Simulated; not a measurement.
# MgS: infrared lines

MgS, hexagonal, space group P6₃mc (No. 186); a = 3.984 Å and c = 6.356 Å. The modes were computed with LDA by linear response. Each line is drawn with a width of 12 cm⁻¹, chosen for the plot; the lines are those of transverse modes, and the longitudinal ones of polar modes lie higher.

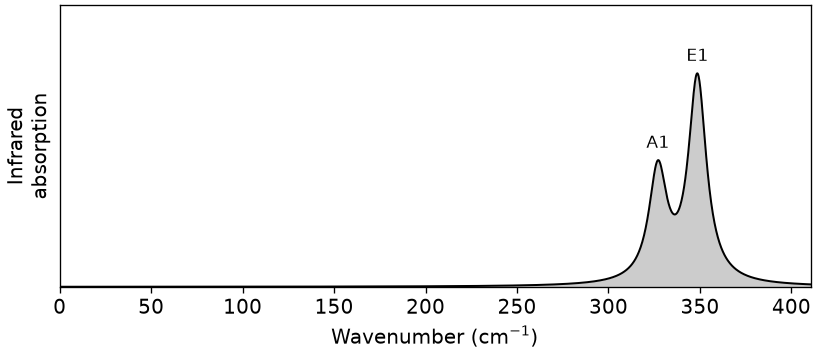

Of the 12 modes at the zone centre three are acoustic. The other 9 lie at six frequencies. In the infrared spectrum the E1 mode at 348.6 cm⁻¹ is the strongest.

MgS normally takes another structure (Fm3̄m).

The run (DFPT phonons, LDA, MgS, 4 atoms, k-mesh 6×6×4, cutoff 420 eV) took 27 s on 4 threads of Arm Neoverse V1, shared host.
